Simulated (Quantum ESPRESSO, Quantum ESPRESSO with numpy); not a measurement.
# TlCl: polar coupling, polarons and model mobilities, part 2 of 2

Wanted: Fröhlich constants, polaron energies and a first estimate of mobilities in TlCl. The cell was relaxed beforehand at this level; its volume lies 11.0 % under that of the starting entry.

Quantum ESPRESSO 7.5; DFT LDA, scalar-relativistic, plane waves, PseudoDojo norm-conserving pseudopotentials.

So far, mean eps_0 (ions relaxed, fixed cell): step 6 (dynmat.x) 17.5.

## 8. Models fed with these numbers

The masses and dielectric data now enter closed formulas: Feynman's polaron for polar coupling, and, with the potentials and the stiffness, relaxation times for acoustic, polar and impurity scattering.

This step: DFT LDA, scalar-relativistic, plane waves, PseudoDojo norm-conserving pseudopotentials (Quantum ESPRESSO with numpy post-processing).

This step gave:

* electron hydrogenic level: 12.8 meV, effective-mass donor or acceptor, conductivity mass and static constant
* electron bohr radius: 32.1 Å
* hole hydrogenic level: 15.3 meV, effective-mass donor or acceptor, conductivity mass and static constant
* hole bohr radius: 26.9 Å
* Fröhlich estimate of the gap shift: -78.7 meV, zero-point, weak-coupling estimate
* Wannier exciton binding: 76.7, 6.97 meV, with eps_inf and with eps_static

Parabolic valleys; elastic rates added, polar scattering with in-scattering (Rode's ladder). Electrons at 300 K, model:

```
n = N_ionised (cm^-3)  mobility (cm²/Vs)  |S| (uV/K)  conductivity (S/cm)  power factor (uW/cm K²)
              1.00e15                 77        1055               0.0123                   0.0137
              1.00e16               76.8         857                0.123                   0.0904
              1.00e17                 76         660                 1.22                     0.53
              1.00e18               73.1         466                 11.7                     2.54
              1.00e19               70.5         277                  113                     8.64
              1.00e20               82.6         110                 1320                     16.1
```

Isotropic Froehlich model, one effective LO mode; binding, v, w, mass and radius near 0 K, while the mobility takes v and w at 300 K. Polarons, by row:

```
 carrier  Froehlich alpha  alpha hw (meV)  Feynman binding energy (meV)     v     w  model mass v²/w² (band masses)  radius (Å)  Hellwarth mobility at 300 K (cm²/Vs)
electron             1.85            37.7                          38.8  3.18  2.69                            1.39        46.3                                  54.2
    hole             2.01              41                          42.3   3.2  2.67                            1.44        40.7                                  40.5
```

300 K, model. The mobility, electron, mobility by carriers:

```
carriers (cm^-3)  mobility, electron, mobility (cm²/Vs)
          1.0e15                                     77
          1.0e16                                   76.8
          1.0e17                                     76
          1.0e18                                   73.1
          1.0e19                                   70.5
          1.0e20                                   82.6
```

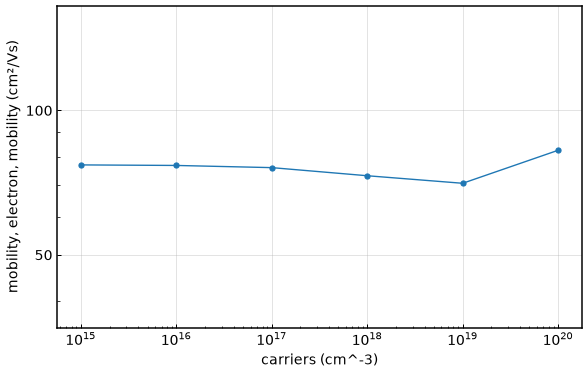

Mobility, electron, mobility, plotted against carriers.

Models at n = N_ionised = 1e16 cm^-3; no intervalley or optical deformation scattering. Table of electron mobility by temperature; values in cm²/Vs:

```
temperature (K)  Hellwarth polaron  acoustic  polar optical  impurity  total
            100                171     36200            497     33800    464
            150               96.4     19700            191     54200    186
            200               72.7     12800            120     76500    118
            300               54.2      6970             78     1.3e5   76.8
            400               45.9      4530           63.2     1.8e5     62
            500               40.9      3240           55.2     2.4e5     54
            700               34.8      1960           46.1     3.7e5   44.6
```

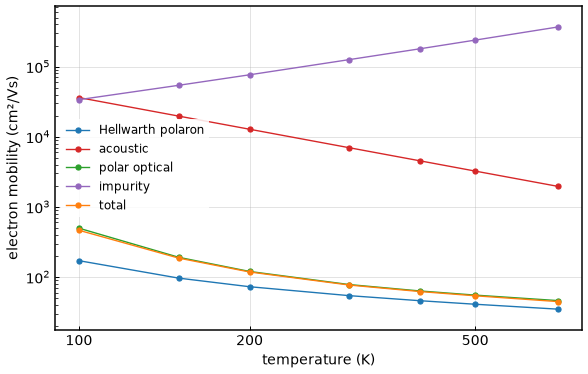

Electron mobility against temperature.

Models at n = N_ionised = 1e16 cm^-3; no intervalley or optical deformation scattering. The hole mobility, Hellwarth polaron by temperature:

```
temperature (K)  hole mobility, Hellwarth polaron (cm²/Vs)
            100                                        126
            150                                       71.4
            200                                         54
            300                                       40.5
            400                                       34.4
            500                                       30.7
            700                                       26.2
```

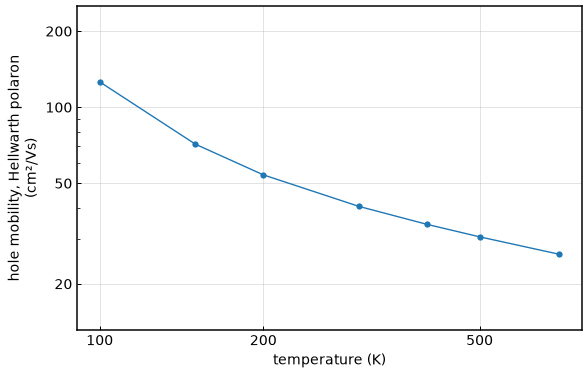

Hole mobility, Hellwarth polaron, plotted against temperature.

Formulas: α = (e²/4πε₀ħ)(1/ε∞ − 1/ε₀)√(m/2ħω) with the density-of-states mass of one valley; Feynman's variational v and w at temperature (Ōsaka), with Hellwarth's mobility on the conductivity mass; acoustic rate ∝ D² kT g(E)/C; Brooks–Herring impurities; elastic rates added at each energy, and the polar term solved with its in-scattering on Rode's ladder of energies E ± ħω; hydrogenic level 13.6 eV · m/ε₀² on the conductivity mass. The relaxation-time rows were computed again from the same inputs, since a first pass had left out the in-scattering and read low.

The models took:

| Quantity | Value |
| --- | --- |
| masses from | DFT LDA, scalar-relativistic, plane waves, PseudoDojo norm-conserving pseudopotentials  |
| coupling from | DFT LDA, scalar-relativistic, plane waves, PseudoDojo norm-conserving pseudopotentials  |
| ε∞ | 5.283  |
| ε static | 17.52  |
| LO energy | 20.34 meV, effective (Hellwarth-Biaggio B) |
| longitudinal modulus | 46.7 GPa |
| potential reference | electrostatic potential at the nuclei  |
| electron DOS mass | 0.294 m_e, one valley and band |
| electron conductivity mass | 0.289 m_e |
| electron valleys or bands | 4  |
| electron deformation potential | 2.98 eV (0.5 at least) |
| hole DOS mass | 0.347 m_e, one valley and band |
| hole conductivity mass | 0.345 m_e |
| hole valleys or bands | 4  |

## 9. What came out

```yaml
electron_polaron: α = 1.85, binding 38.8 meV, Hellwarth mobility (polar modes) 54.2 cm²/Vs at 300 K
hole_polaron: α = 2.01, binding 42.3 meV, Hellwarth mobility (polar modes) 40.5 cm²/Vs at 300 K
electron_mobility_model_300_k_1e17_cm_minus3: 76 cm²/Vs
electron_hydrogenic_level: 12.8 meV, effective-mass donor or acceptor, conductivity mass and static constant
electron_bohr_radius: 32.1 Å
hole_hydrogenic_level: 15.3 meV, effective-mass donor or acceptor, conductivity mass and static constant
hole_bohr_radius: 26.9 Å
froehlich_estimate_of_the_gap_shift: -78.7 meV, zero-point, weak-coupling estimate
wannier_exciton_binding: 76.7, 6.97 meV, with eps_inf and with eps_static
```

What this shows: The relaxation-time mobilities include in-scattering, computed again from the inputs after a first pass without it. Both carriers couple with intermediate strength, and form large polarons of raised mass. No relaxation-time mobility is given for the hole: the model takes no shear part into its acoustic potential for this edge. The continuum model cannot tell whether a carrier traps itself on a few atoms, as holes do in many halides and oxides. Two models stand side by side: the polaron model dresses the carrier and counts polar modes alone, while the relaxation-time model keeps the bare mass and adds acoustic and impurity scattering, so their mobilities need not agree. Hellwarth's formula also reads low where kT is well under the phonon energy, by about 3kT/2ħω. For electrons at 300 K and 1e16 cm⁻³ the polar optical scattering limits the model's mobility. These are closed-form models on parabolic, isotropic bands, good for trends. They leave out intervalley, optical deformation and piezoelectric scattering, so where polar coupling is weak the mobilities can be several times too high, for holes up to ten times. Semilocal functionals usually give gaps that are too small, and light masses that are too light along with them. Spin–orbit coupling is left out, which can shift and split bands of the heavier elements.

Wall times in the study that this comes from, which may hold more runs than are used here (LDA, TlCl, 2 atoms, cutoff 62 Ry), on shared hosts:

| program | run | k-mesh | hardware | runs | wall time |
| --- | --- | --- | --- | --- | --- |
| Quantum ESPRESSO's pw.x | SCF | 6×6×6 | 4 MPI ranks of Arm Neoverse V2 | 1 | 4.1 s |
| Quantum ESPRESSO's pw.x | bands at fixed density | – | 4 MPI ranks of Arm Neoverse V2 | 1 | 18 s |
| Quantum ESPRESSO's ph.x | phonons by linear response | 6×6×6 | 4 MPI ranks of Arm Neoverse V2 | 1 | 71 s |
| Quantum ESPRESSO's dynmat.x | zone-centre modes, IR and Raman | 6×6×6 | 1 thread of Arm Neoverse V2 | 2 | 0.46 to 0.47 s each |

Each time is that of one step. Some steps read the files of earlier runs, which need not all be listed here.

[Launcher and loader lines and one remark on files are left out of these logs.]

[Logs are printed without paths, hosts, clocks, repeated set-up lines and the standing remarks that a program may print on its own settings, such as how far it seeks lower states.]

[Hosts, paths, dates, database ids (printed as entryN), source tags and the programs' standing remarks are cut or masked in the printed files.]
